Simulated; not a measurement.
## Single-point calculation of CH6FSi2

- system: CH6FSi2, multiplicity 6
- method: UKS BLYP-d3bj/def2-mTZVP

Some settings of this run were made unusual or wrong on purpose. The geometry comes from this level: PBE0-D4/def2-TZVP.

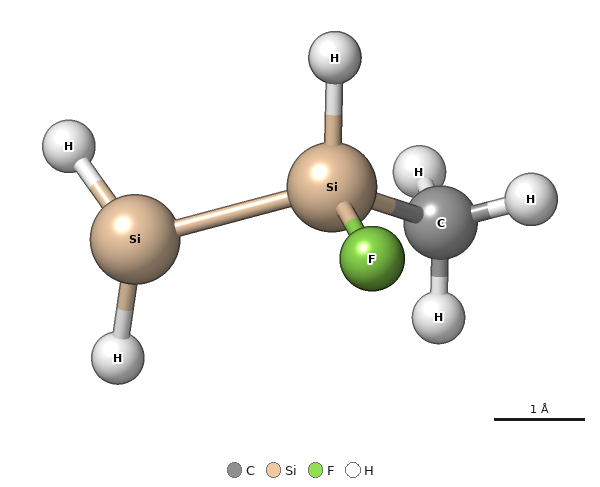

The structure (ball-and-stick view, seen at a tilt).

**The input**
```yaml
crystal:
  periodic: [false, false, false]
  atoms:
    - {symbol: C, position_ang: [0.076513, 1.465611, 0.241162]}
    - {symbol: Si, position_ang: [-0.388544, -0.284923, 0.666014]}
    - {symbol: F, position_ang: [0.263750, -0.631790, 2.095409]}
    - {symbol: Si, position_ang: [0.343785, -1.879094, -0.871093]}
    - {symbol: H, position_ang: [-0.393673, 1.763053, -0.699696]}
    - {symbol: H, position_ang: [-0.259764, 2.149292, 1.025285]}
    - {symbol: H, position_ang: [1.157797, 1.569823, 0.130163]}
    - {symbol: H, position_ang: [-1.863416, -0.419397, 0.808925]}
    - {symbol: H, position_ang: [-0.587154, -2.077677, -2.016195]}
    - {symbol: H, position_ang: [1.733906, -1.705899, -1.376873]}
basis:
  gaussian: {orbitals: def2-mTZVP}
magnetization: {spin_polarized: true, initial_magnetization: 5}
hamiltonian: {xc: {name: BLYP}, dispersion: d3bj}
scf: {lower_state_search: light}
```

Launch command:
```bash
dft run in.yaml --threads 4 --pin off --events-out ev --progress --plain --max-ram 10444MiB
```

**Output**
```
Functional definition: BLYP
  name "BLYP"
  cite "Becke, Phys. Rev. A 38, 3098 (1988) doi:10.1103/PhysRevA.38.3098"
  cite "Lee, Yang & Parr, Phys. Rev. B 37, 785 (1988) doi:10.1103/PhysRevB.37.785"
  parameter beta = 0.0042
  parameter a = 0.04918
  parameter b = 0.132
  parameter c = 0.2533
  parameter d = 0.349
  exchange = b88_x(beta = beta)
  correlation = lyp_c(a = a, b = b, c = c, d = d)
1019 factors; their error is unknown
mean field evaluation 1: about -19581.1996 eV, gradient 5.3e1 eV
mean field evaluation 2: about -19461.0954 eV, gradient 1.2e2 eV
mean field evaluation 4: about -19577.0968 eV, gradient 4.2e1 eV
mean field evaluation 8: about -19594.5642 eV, gradient 2.3e-1 eV
mean field evaluation 16: about -19593.8156 eV, gradient 4.2e0 eV
mean field evaluation 32: about -19591.3224 eV, gradient 8.6e0 eV
mean field evaluation 64: about -19593.3781 eV, gradient 2.1e0 eV
mean field -19594.52889595 eV, -720.0856552775 hartree, gradient 2.8e-5 eV, S^2 8.753429; 8 other end points of the search recorded, 0 dependent functions left out
reference -19594.52932440 eV, -720.0856710228 hartree; 27, 22 occupied and 73, 78 virtual orbitals, 1019 factors
Total energy: -19594.99735975 eV, -720.1028710045 hartree
```

**What the run reported**

- outcome: converged
- total energy: −19594.9974 eV
- mean-field energy: −19594.5293 eV
- dispersion energy: −0.4680 eV
- ⟨S²⟩: 8.753
- SCF solution under orbital rotations: stable
- hardware: 4 threads of AMD EPYC, 23 GiB of memory available, shared host
- wall time: 4.7 s (CPU time 17 s)
- peak memory: 0.26 GiB

A setting was made wrong on purpose: spin. The run converged all the same; its numbers are those of the faulty input and shouldn't be used.
